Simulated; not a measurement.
# MgH2 (Pbcn): N_H, q = 0

Wanted: the geometry of N_H at charge 0 in MgH2 (Pbcn), and the states that it brings. We take a cell of 96 host atoms with 1 H taken out and 1 N put in.

Method: plane-wave PAW DFT, LDA; relaxation and single points of a defect supercell.

## (1) The starting structure

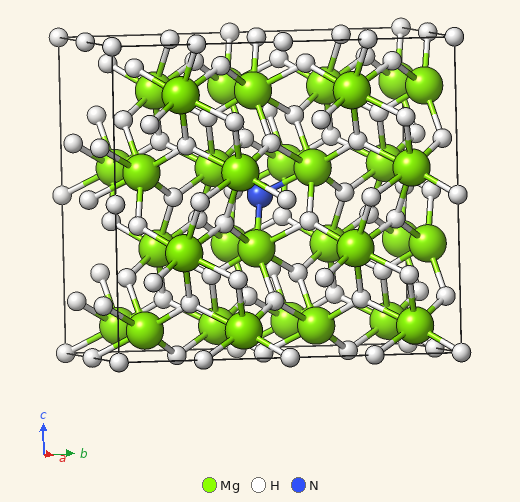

Start, viewed slightly off an axis; magnesium green, hydrogen white, nitrogen blue. Bonds to atoms that aren't drawn are left out. Some periodic images of atoms are drawn too.

The cell holds 96 atoms: 32 Mg, 63 H and 1 N. Cell: a = 8.841 Å, b = 10.679 Å, c = 9.686 Å, α = 90.0°, β = 90.0°, γ = 90.0°. It derives from MgH2 (space group Pbcn). Nearest the centre at fractional (0.635, 0.447, 0.539): N68 at 0.00 Å, Mg62 at 1.88 Å, Mg49 at 1.92 Å, Mg87 at 1.97 Å, H81 at 2.45 Å, H65 at 2.63 Å, H84 at 2.67 Å, H96 at 2.67 Å.

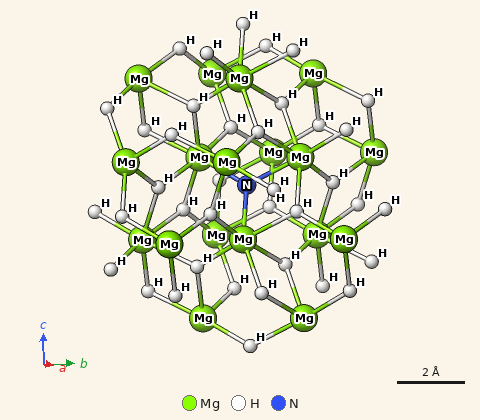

The atoms within 5 Å of the centre.

Screening for the image-charge correction: ε∞ = (4.33, 4.44, 4.44), ε0 = (11.73, 11.23, 11.76), computed on the host (DFPT, LDA).

The cell's shortest repeat is 8.8 Å.

## (2) Geometry, LDA

Each atom starts 0.08 Å or so off its site in a random direction. Forces are taken at one point at (¼, ¼, ¼).

File q0.relax/input.yaml:

```yaml
crystal:
  lattice:
    - [4.42042251, 0.0, 0.0]
    - [0.0, 5.33945801, 0.0]
    - [0.0, 0.0, 4.84296315]
  atoms:
    - { symbol: Mg, position: [0.5, 0.83082507, 0.75] }
    - { symbol: Mg, position: [0.0, 0.66917493, 0.25] }
    - { symbol: Mg, position: [0.5, 0.16917493, 0.25] }
    - { symbol: Mg, position: [0.0, 0.33082507, 0.75] }
    - { symbol: H, position: [0.73034228, 0.89426381, 0.42105885] }
    - { symbol: H, position: [0.23034228, 0.60573619, 0.57894115] }
    - { symbol: H, position: [0.76965772, 0.60573619, 0.92105885] }
    - { symbol: H, position: [0.26965772, 0.89426381, 0.07894115] }
    - { symbol: H, position: [0.73034228, 0.10573619, 0.92105885] }
    - { symbol: H, position: [0.23034228, 0.39426381, 0.07894115] }
    - { symbol: H, position: [0.76965772, 0.39426381, 0.42105885] }
    - { symbol: H, position: [0.26965772, 0.10573619, 0.57894115] }
  supercell: [2, 2, 2]
  defects: [{ substitution: { at: 67, symbol: "N" } }]
basis:
  ecutwfc: 420
  xc_grid: 2
hamiltonian:
  xc: lda
kpoints:
  mp_grid: { grid: [1, 1, 1], shift: [0.25, 0.25, 0.25] }
scf:
  occupations: { method: fixed }
  max_iter: 100
output:
  forces: true
  charged_corrections:
    epsilon: [4.33, 4.44, 4.44]
    static_epsilon: [11.73, 11.23, 11.76]
relax:
  f_tol: 0.01
  max_steps: 80
  random_displacement: { amplitude: 0.08, seed: 3378 }
checkpoint:
  write: "../q0.relax.run"
  compress: false
  write_wavefunctions: true
  write_every: 100000
```

The run is started by

```bash
$ dft run input.yaml --threads 4 --pin off --max-ram 6594MiB --backend cpu --events-out ev --progress --plain --runs-dir out
```

Numbers of over 12 decimals in the logs are rounded to 6 here.

Output:

```text
[... repeated set-up lines and file paths are left out, and long positions are rounded to six places ...]
Engine: dft, aarch64-unknown-linux-gnu
Pseudopotentials: kind: paw
Pseudopotential: Mg, paw, valence charge 10, recommended cutoff 420 eV (normal), Mg.paw
Pseudopotential: H, paw, valence charge 1, recommended cutoff 420 eV (normal), H.paw
Pseudopotential: N, paw, valence charge 5, recommended cutoff 420 eV (normal), N.paw
Functional definition: SPW92
  exchange = slater_x
  correlation = pw_c
Crystal: 96 atoms, lattice volume = 914.455 Å³
Basis set: ecut = 420 eV, 17855 PW (Γ), exchange–correlation on 120×144×144 points (8 copies of the dense FFT grid, shifted against one another)
Bands: 290, of which v1, the nominal top of the filled ones, is band 194 counted from 1 (193 counted from 0)
Symmetry: 1 space group operations
k-points: 1
Non-local potential: Mg, projectors of the file, l = 0: 3, l = 1: 2, l = 2: 1
Non-local potential: H, projectors of the file, l = 0: 2, l = 1: 1
Non-local potential: N, projectors of the file, l = 0: 2, l = 1: 2, l = 2: 1
PAW form: soft (Blöchl's): semilocal exchange-correlation on the pseudo side does not see the compensation charge
PAW frozen core: Mg, regenerated for the run's functional, and the local potential with it (the file was generated under x = pbe(κ = 0.804, μ = 0.219515), c = pbe(β = 0.066725))
PAW frozen core: N, regenerated for the run's functional, and the local potential with it (the file was generated under x = pbe(κ = 0.804, μ = 0.219515), c = pbe(β = 0.066725))
PAW one-centre angular grid: Mg, 110 points (default); XC on 64 Gauss nodes
PAW one-centre angular grid: H, 110 points (default); XC on 64 Gauss nodes
PAW one-centre angular grid: N, 110 points (default); XC on 64 Gauss nodes
Initial density: superposition of atomic densities (neutral atoms: chi_scale 0, normalization atom), corrected by the library's trained network
Initial wavefunctions: pseudopotential atomic-orbital guess
Functional: x = slater, c = lda
SCF iter   1: F=—  HF=-62224.837065 eV  |F-HF|=—  |Δ(HF+E_count)|=         —  Δρ=2.05e-2  dr2=4.57e0  ethr=1.77e-3  ⟨swp⟩=5.0  Hψ=817  notcnv=0  defer=93
preconditioner: auto → Resta (q_TF=auto, 2.365 Å⁻¹)  ε∞=2.7  [insulator: Δε(μ)=0.347 eV  Ē_g=10.884 eV  n_scr=208 (ndim 8)  ℏωp=14.1 eV  f_vac=0.000  ε∞_Penn≈2.7]
SCF iter   2: F=—  HF=-62224.210809 eV  |F-HF|=—  |Δ(HF+E_count)|=   6.26e-1  Δρ=2.01e-2  dr2=5.95e0  ethr=1.18e-3  ⟨swp⟩=3.0  Hψ=367  notcnv=0  defer=94
SCF iter   3: F=—  HF=-62223.923061 eV  |F-HF|=—  |Δ(HF+E_count)|=   2.88e-1  Δρ=1.10e-2  dr2=1.35e0  ethr=1.18e-3  ⟨swp⟩=3.0  Hψ=367  notcnv=0  defer=94
SCF iter   4: F=—  HF=-62223.739497 eV  |F-HF|=—  |Δ(HF+E_count)|=   1.84e-1  Δρ=1.40e-2  dr2=9.05e-1  ethr=3.47e-4  ⟨swp⟩=2.0  Hψ=365  notcnv=0  defer=92
SCF iter   5: F=—  HF=-62223.691257 eV  |F-HF|=—  |Δ(HF+E_count)|=   4.82e-2  Δρ=7.23e-3  dr2=2.98e-1  ethr=2.33e-4  ⟨swp⟩=2.0  Hψ=201  notcnv=0  defer=92
SCF iter   6: F=—  HF=-62223.684415 eV  |F-HF|=—  |Δ(HF+E_count)|=   6.84e-3  Δρ=4.75e-3  dr2=9.55e-2  ethr=7.68e-5  ⟨swp⟩=2.0  Hψ=200  notcnv=0  defer=94
SCF iter   7: F=—  HF=-62223.679543 eV  |F-HF|=—  |Δ(HF+E_count)|=   4.87e-3  Δρ=5.11e-3  dr2=1.13e-1  ethr=2.46e-5  ⟨swp⟩=2.0  Hψ=300  notcnv=0  defer=94
SCF iter   8: F=—  HF=-62223.674608 eV  |F-HF|=—  |Δ(HF+E_count)|=   4.94e-3  Δρ=3.69e-3  dr2=5.92e-2  ethr=2.46e-5  ⟨swp⟩=2.0  Hψ=199  notcnv=0  defer=93
SCF iter   9: F=—  HF=-62223.672961 eV  |F-HF|=—  |Δ(HF+E_count)|=   1.65e-3  Δρ=5.22e-3  dr2=1.18e-1  ethr=1.53e-5  ⟨swp⟩=2.0  Hψ=199  notcnv=0  defer=94
SCF iter  10: F=—  HF=-62223.671703 eV  |F-HF|=—  |Δ(HF+E_count)|=   1.26e-3  Δρ=7.73e-4  dr2=2.11e-3  ethr=1.53e-5  ⟨swp⟩=1.0  Hψ=198  notcnv=0  defer=93
SCF iter  11: F=—  HF=-62223.671938 eV  |F-HF|=—  |Δ(HF+E_count)|=   2.35e-4  Δρ=9.21e-4  dr2=3.44e-3  ethr=5.44e-7  ⟨swp⟩=2.0  Hψ=199  notcnv=0  defer=93
SCF iter  12: F=—  HF=-62223.671886 eV  |F-HF|=—  |Δ(HF+E_count)|=   5.23e-5  Δρ=1.59e-4  dr2=1.24e-4  ethr=5.44e-7  ⟨swp⟩=1.0  Hψ=198  notcnv=0  defer=93
SCF iter  13: F=—  HF=-62223.671909 eV  |F-HF|=—  |Δ(HF+E_count)|=   2.27e-5  Δρ=6.29e-4  dr2=1.71e-3  ethr=3.19e-8  ⟨swp⟩=2.0  Hψ=264  notcnv=0  defer=93
SCF iter  14: F=—  HF=-62223.671883 eV  |F-HF|=—  |Δ(HF+E_count)|=   2.55e-5  Δρ=1.35e-4  dr2=7.01e-5  ethr=3.19e-8  ⟨swp⟩=2.0  Hψ=199  notcnv=0  defer=93
SCF iter  15: F=—  HF=-62223.671880 eV  |F-HF|=—  |Δ(HF+E_count)|=   2.69e-6  Δρ=4.65e-5  dr2=9.63e-6  ethr=1.81e-8  ⟨swp⟩=1.0  Hψ=198  notcnv=0  defer=93
SCF iter  16: F=—  HF=-62223.671880 eV  |F-HF|=—  |Δ(HF+E_count)|=   7.53e-8  Δρ=6.62e-5  dr2=1.86e-5  ethr=2.48e-9  ⟨swp⟩=1.0  Hψ=198  notcnv=0  defer=93
SCF iter  17: F=-62223.671880 eV  HF=-62223.671880 eV  |F-HF|=2.44e-7  |Δ(HF+E_count)|=   2.48e-7  Δρ=1.14e-5  dr2=4.64e-7  ethr=6.44e-10  ⟨swp⟩=2.0  Hψ=558  notcnv=0
SCF 1 converged in 17 iterations: F = -62223.671880 eV  dr2 = 4.64e-7
  greatest PAW one-centre occupation: 1.001 electrons in one spin orbital (limit 2), on the Mg atom at site 48 (counted from 0), in its partial waves of l = 1
relax step   1: F+E_penalty+E_count = -62223.67187997 eV  Δ(F+E_penalty+E_count) = +0.000e0 eV  max|allowed force component| = 2.484e0 eV/Å  Δτ_max = 0.0000 Å  (17 SCF iters, dr2 threshold 2.50e-6 eV, accepted)
[... the SCF cycles and remarks between the steps are left out from here to the last step ...]
relax step   2: F+E_penalty+E_count = -62225.27380209 eV  Δ(F+E_penalty+E_count) = -1.602e0 eV  max|allowed force component| = 1.104e0 eV/Å  Δτ_max = 0.1900 Å  (11 SCF iters, dr2 threshold 1.00e-4 eV, accepted)
relax step   3: F+E_penalty+E_count = -62225.57683367 eV  Δ(F+E_penalty+E_count) = -3.030e-1 eV  max|allowed force component| = 5.784e-1 eV/Å  Δτ_max = 0.2000 Å  (10 SCF iters, dr2 threshold 7.62e-5 eV, accepted)
relax step   4: F+E_penalty+E_count = -62225.89071672 eV  Δ(F+E_penalty+E_count) = -3.139e-1 eV  max|allowed force component| = 8.745e-1 eV/Å  Δτ_max = 0.1970 Å  (7 SCF iters, dr2 threshold 6.61e-5 eV, accepted)
relax step   5: F+E_penalty+E_count = -62226.49370281 eV  Δ(F+E_penalty+E_count) = -6.030e-1 eV  max|allowed force component| = 2.103e0 eV/Å  Δτ_max = 0.1950 Å  (6 SCF iters, dr2 threshold 1.00e-4 eV, accepted)
relax step   6: F+E_penalty+E_count = -62227.61169073 eV  Δ(F+E_penalty+E_count) = -1.118e0 eV  max|allowed force component| = 3.410e0 eV/Å  Δτ_max = 0.1949 Å  (5 SCF iters, dr2 threshold 1.00e-4 eV, accepted)
relax step   7: F+E_penalty+E_count = -62228.87659701 eV  Δ(F+E_penalty+E_count) = -1.265e0 eV  max|allowed force component| = 9.346e-1 eV/Å  Δτ_max = 0.1950 Å  (5 SCF iters, dr2 threshold 1.00e-4 eV, accepted)
relax step   8: F+E_penalty+E_count = -62229.12859937 eV  Δ(F+E_penalty+E_count) = -2.520e-1 eV  max|allowed force component| = 3.099e0 eV/Å  Δτ_max = 0.1950 Å  (5 SCF iters, dr2 threshold 6.56e-5 eV, accepted)
relax step   9: F+E_penalty+E_count = -62229.33088782 eV  Δ(F+E_penalty+E_count) = -2.023e-1 eV  max|allowed force component| = 2.438e-1 eV/Å  Δτ_max = 0.2000 Å  (5 SCF iters, dr2 threshold 1.00e-4 eV, accepted)
relax step  10: F+E_penalty+E_count = -62229.34761095 eV  Δ(F+E_penalty+E_count) = -1.672e-2 eV  max|allowed force component| = 5.224e-1 eV/Å  Δτ_max = 0.2000 Å  (6 SCF iters, dr2 threshold 3.71e-6 eV, accepted)
relax step  11: F+E_penalty+E_count = -62229.38040736 eV  Δ(F+E_penalty+E_count) = -3.280e-2 eV  max|allowed force component| = 2.986e-1 eV/Å  Δτ_max = 0.0467 Å  (5 SCF iters, dr2 threshold 1.71e-5 eV, accepted)
relax step  12: F+E_penalty+E_count = -62229.40681128 eV  Δ(F+E_penalty+E_count) = -2.640e-2 eV  max|allowed force component| = 4.004e-1 eV/Å  Δτ_max = 0.1199 Å  (4 SCF iters, dr2 threshold 2.91e-5 eV, accepted)
relax step  13: F+E_penalty+E_count = -62229.43290899 eV  Δ(F+E_penalty+E_count) = -2.610e-2 eV  max|allowed force component| = 5.701e-1 eV/Å  Δτ_max = 0.1096 Å  (5 SCF iters, dr2 threshold 5.23e-5 eV, accepted)
relax step  14: F+E_penalty+E_count = -62229.48491001 eV  Δ(F+E_penalty+E_count) = -5.200e-2 eV  max|allowed force component| = 9.592e-1 eV/Å  Δτ_max = 0.1950 Å  (5 SCF iters, dr2 threshold 1.00e-4 eV, accepted)
relax step  15: F+E_penalty+E_count = -62229.55771643 eV  Δ(F+E_penalty+E_count) = -7.281e-2 eV  max|allowed force component| = 5.973e-1 eV/Å  Δτ_max = 0.2000 Å  (5 SCF iters, dr2 threshold 1.00e-4 eV, accepted)
relax step  16: F+E_penalty+E_count = -62229.60677778 eV  Δ(F+E_penalty+E_count) = -4.906e-2 eV  max|allowed force component| = 7.616e-2 eV/Å  Δτ_max = 0.1626 Å  (5 SCF iters, dr2 threshold 1.00e-4 eV, accepted)
relax step  17: F+E_penalty+E_count = -62229.54502882 eV  Δ(F+E_penalty+E_count) = +6.175e-2 eV  max|allowed force component| = 3.497e-1 eV/Å  Δτ_max = 0.2000 Å  (7 SCF iters, dr2 threshold 3.62e-7 eV, rejected (line search))
relax step  18: F+E_penalty+E_count = -62229.61462639 eV  Δ(F+E_penalty+E_count) = -7.849e-3 eV  max|allowed force component| = 4.616e-2 eV/Å  Δτ_max = 0.0613 Å  (7 SCF iters, accepted)
relax step  19: F+E_penalty+E_count = -62229.61491474 eV  Δ(F+E_penalty+E_count) = -2.883e-4 eV  max|allowed force component| = 3.558e-2 eV/Å  Δτ_max = 0.0237 Å  (6 SCF iters, dr2 threshold 1.33e-7 eV, accepted)
relax step  20: F+E_penalty+E_count = -62229.61590285 eV  Δ(F+E_penalty+E_count) = -9.881e-4 eV  max|allowed force component| = 1.311e-2 eV/Å  Δτ_max = 0.0135 Å  (5 SCF iters, dr2 threshold 4.65e-7 eV, accepted)
relax step  21: F+E_penalty+E_count = -62229.61599400 eV  Δ(F+E_penalty+E_count) = -9.115e-5 eV  max|allowed force component| = 1.394e-2 eV/Å  Δτ_max = 0.0035 Å  (5 SCF iters, accepted)
SCF iter   1: F=—  HF=-62229.615647 eV  |F-HF|=—  |Δ(HF+E_count)|=         —  Δρ=6.36e-5  dr2=2.85e-5  ethr=6.68e-8  ⟨swp⟩=4.0  Hψ=427  notcnv=0  defer=94
SCF iter   2: F=—  HF=-62229.616008 eV  |F-HF|=—  |Δ(HF+E_count)|=   3.61e-4  Δρ=3.28e-5  dr2=7.28e-6  ethr=7.33e-9  ⟨swp⟩=2.0  Hψ=364  notcnv=0  defer=92
SCF iter   3: F=—  HF=-62229.616006 eV  |F-HF|=—  |Δ(HF+E_count)|=   1.32e-6  Δρ=1.61e-5  dr2=2.64e-6  ethr=1.88e-9  ⟨swp⟩=2.0  Hψ=264  notcnv=0  defer=92
SCF iter   4: F=-62229.616006 eV  HF=-62229.616006 eV  |F-HF|=1.27e-8  |Δ(HF+E_count)|=   5.89e-7  Δρ=1.83e-6  dr2=3.70e-8  ethr=2.58e-11  ⟨swp⟩=4.0  Hψ=819  notcnv=0
SCF 22 converged in 4 iterations: F = -62229.616006 eV  dr2 = 3.70e-8
relax step  22: F+E_penalty+E_count = -62229.61600576 eV  Δ(F+E_penalty+E_count) = -1.175e-5 eV  max|allowed force component| = 1.669e-3 eV/Å  Δτ_max = 0.0016 Å  (4 SCF iters, accepted)
NSCF: frozen V_eff on 1 k-points
the band table was solved once a step of the walk had ended and its energy, with any forces and stress, was formed, with the checks that follow a solve (1298 applications of the Hamiltonian). They found nothing against the state; [...]
SCF converged after 4 iterations
Free energy (F): -62229.616006 eV
Harris-Foulkes:  -62229.616006 eV  (|F-HF|=1.27e-8)
Internal energy: -62229.616006 eV  (E = F + TS)
E sigma→0 (E₀):  -62229.616006 eV
Fermi energy:    2.629184 eV
--- Per-component energies (eV) ---
  E_band       = -11816.606716
  E_kinetic    = 3445.596290
  E_local      = -54432.534320  (includes V_loc(G=0)·N_el)
  E_nonlocal   = 3205.459879
  E_hartree    = 19473.233236
  E_xc         = -1555.225524
  E_vxc        = -2024.063555  (∫ρ·V_xc dr)
  E_paw        = -8818.767996  (= ΣΔE_a)
  E_vpaw       = -957.454745  (= ΣTr[D̂ρ^β])
  E_aug_tail   = -0.076291  (compensation charges beyond the density's cutoff)
  E_ewald      = -23552.196663
  E_core_change = 4.895383  (= ΣΔE_core)
  E_smearing   = -0.000000  (= −TS)
  E_closure    = 0.000000  (closes the sum)
  Σ components = -62229.616006   (vs F -62229.616006, Δ=0.00e0)
--- Forces (eV/Å), atoms counted from 1 ---
  atom   1  Mg     0.00044516     0.00004338     0.00022006
  atom   2  Mg     0.00016530     0.00026721     0.00019424
  [... 46 atoms left out ...]
  atom  49  Mg     0.00070501     0.00071293     0.00032864
  [... 12 atoms left out ...]
  atom  62  Mg     0.00001771    -0.00003939     0.00102802
  [... 2 atoms left out ...]
  atom  65  H      0.00059598     0.00013931     0.00026441
  [... 2 atoms left out ...]
  atom  68  N     -0.00070495     0.00133418     0.00079581
  [... 1 atom left out ...]
  atom  70  H      0.00032771    -0.00004945     0.00010335
  [... 10 atoms left out ...]
  atom  81  H      0.00017138     0.00031249    -0.00003792
  [... 2 atoms left out ...]
  atom  84  H     -0.00023575     0.00043101     0.00071604
  [... 2 atoms left out ...]
  atom  87  Mg    -0.00016903    -0.00166902    -0.00157051
  [... 6 atoms left out ...]
  atom  94  H      0.00027883     0.00052271     0.00043016
  [... 1 atom left out ...]
  atom  96  H     -0.00011644     0.00037855    -0.00136646
  max |Σ_I F_I| component: 1.81e-5 eV/Å
--- Band table (eV) ---
  k-point 0: bands = ["-70.8786", "-70.8224", "-70.6979", "-70.6059", [... 282 left out ...] "13.4825", "13.5514", "13.6134", "13.6872"]
--- Relaxed structure (22 steps of the walk, 21 accepted, 0 SCFs on fresh bases) ---
  F+E_penalty+E_count = -62229.61600576 eV   max|allowed force component| = 1.669e-3 eV/Å
  atoms:
    - { symbol: Mg, position: [0.235069, 0.394071, 0.366409] }
    - { symbol: Mg, position: [-0.011298, 0.331597, 0.119919] }
    [... 46 atoms left out ...]
    - { symbol: Mg, position: [0.742690, 0.429470, 0.372178] }
    [... 12 atoms left out ...]
    - { symbol: Mg, position: [0.489440, 0.346281, 0.626349] }
    [... 2 atoms left out ...]
    - { symbol: H, position: [0.846415, 0.445391, 0.696158] }
    [... 2 atoms left out ...]
    - { symbol: N, position: [0.552837, 0.496525, 0.503889] }
    [... 1 atom left out ...]
    - { symbol: H, position: [0.612826, 0.208645, 0.540260] }
    [... 10 atoms left out ...]
    - { symbol: H, position: [0.865492, 0.557050, 0.462137] }
    [... 2 atoms left out ...]
    - { symbol: H, position: [0.642279, 0.560153, 0.264052] }
    [... 2 atoms left out ...]
    - { symbol: Mg, position: [0.724533, 0.587408, 0.617875] }
    [... 6 atoms left out ...]
    - { symbol: H, position: [0.645349, 0.734053, 0.539086] }
    [... 1 atom left out ...]
    - { symbol: H, position: [0.629709, 0.556017, 0.791120] }
```

Run time: 2.9 min. Hardware: 4 threads of Arm Neoverse V2, shared host; peak memory 1.6 GiB.

Relaxation path:

| step | energy less that of the first step (eV) | largest force component (eV/Å) |
| --- | --- | --- |
| 1 | 0.0000 | 2.4838 |
| 2 | -1.6019 | 1.1039 |
| 3 | -1.9050 | 0.5784 |
| 4 | -2.2188 | 0.8746 |
| 5 | -2.8218 | 2.1030 |
| 6 | -3.9398 | 3.4102 |
| 7 | -5.2047 | 0.9346 |
| 8 | -5.4567 | 3.0986 |
| 9 | -5.6590 | 0.2438 |
| 10 | -5.6757 | 0.5224 |
| 11 | -5.7085 | 0.2986 |
| 12 | -5.7349 | 0.4004 |
| 13 | -5.7610 | 0.5701 |
| 14 | -5.8130 | 0.9592 |
| 15 | -5.8858 | 0.5973 |
| 16 | -5.9349 | 0.0762 |
| 17 | -5.8731 | 0.3497 |
| 18 | -5.9427 | 0.0462 |
| 19 | -5.9430 | 0.0356 |
| 20 | -5.9440 | 0.0131 |
| 21 | -5.9441 | 0.0139 |
| 22 | -5.9441 | 0.0017 |

Relaxation step 17 was tried and not accepted.

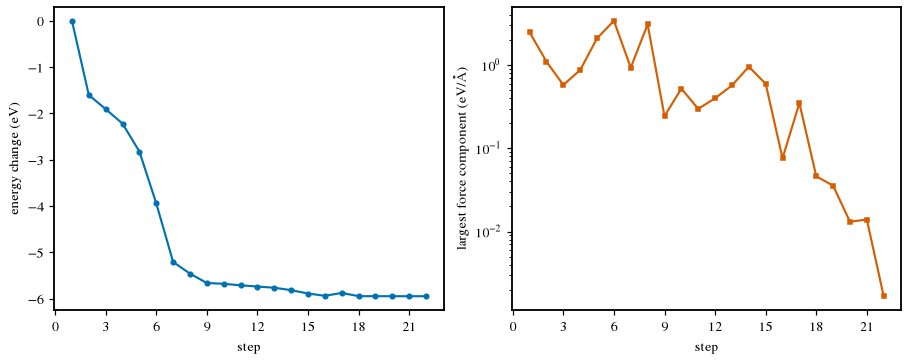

Energy and largest force along the relaxation.

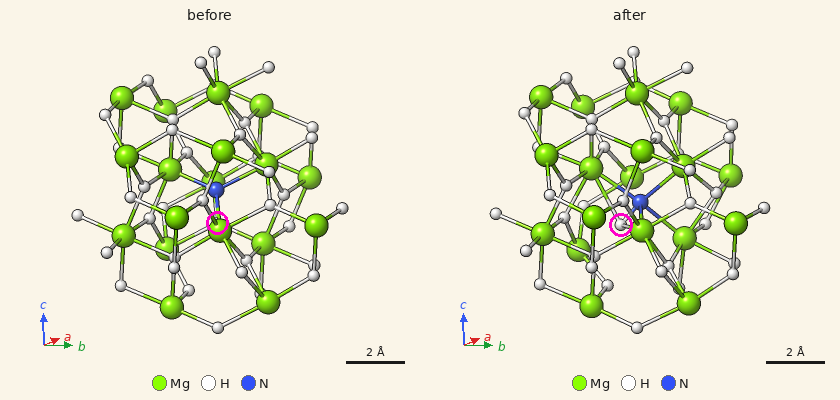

Before and after: the atoms that start within 5 Å of the centre. H33, which moves most, is ringed if it is among them.

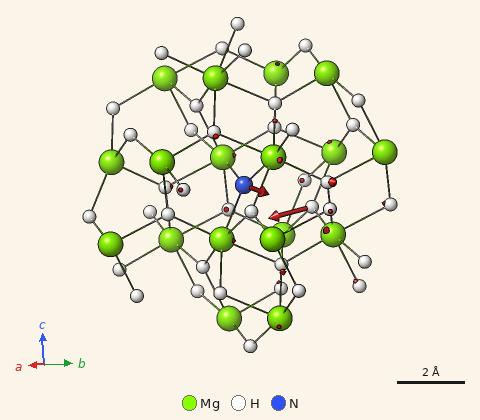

Displacements in the relaxation from the typed sites near the centre, scaled, the mean shift taken out; the longest in the cell stands for 1.75 Å.

The atoms that moved most (Å, from the sites as typed, ahead of the random displacement, the mean shift of all atoms taken out):

| atom | dx | dy | dz | length |
| --- | --- | --- | --- | --- |
| H33 | 1.254 | -1.172 | -0.343 | 1.751 |
| N68 | -0.720 | 0.524 | -0.339 | 0.953 |
| H94 | 0.272 | 0.391 | 0.002 | 0.476 |
| Mg76 | 0.283 | -0.038 | 0.103 | 0.304 |
| Mg1 | -0.127 | -0.232 | -0.078 | 0.275 |
| H84 | 0.071 | 0.074 | -0.241 | 0.262 |
| Mg87 | -0.220 | 0.026 | -0.064 | 0.231 |
| H65 | -0.161 | -0.022 | -0.134 | 0.210 |

The largest force component ends at 0.0017 eV/Å, within the tolerance of 0.01 eV/Å. The energy fell by 5.94 eV, counted from the randomly displaced start.

Neighbours of N68 at the end:

| atom | distance (Å) |
| --- | --- |
| H33 | 1.039 |
| Mg62 | 2.073 |
| Mg87 | 2.113 |
| Mg76 | 2.119 |
| Mg49 | 2.227 |
| H84 | 2.546 |
| H94 | 2.687 |
| H7 | 2.740 |

Among the atoms that came to bonding distance: H33–N68 1.04 Å (from 2.75).

(Part 1 of 2 ends here.)

[Logs are printed without paths, hosts, clocks, repeated set-up lines and the standing remarks that a program may print on its own settings, such as how far it seeks lower states.]

[Hosts, paths, dates, database ids (printed as entryN), source tags and the programs' standing remarks are cut or masked in the printed files.]

[A defect's name tells the site on which it was built; relaxed atoms can leave that site.]

[For some hosts the program warned that the k-mesh of the response run may be too coarse for force constants and the static dielectric constant; such warnings are not shown here.]
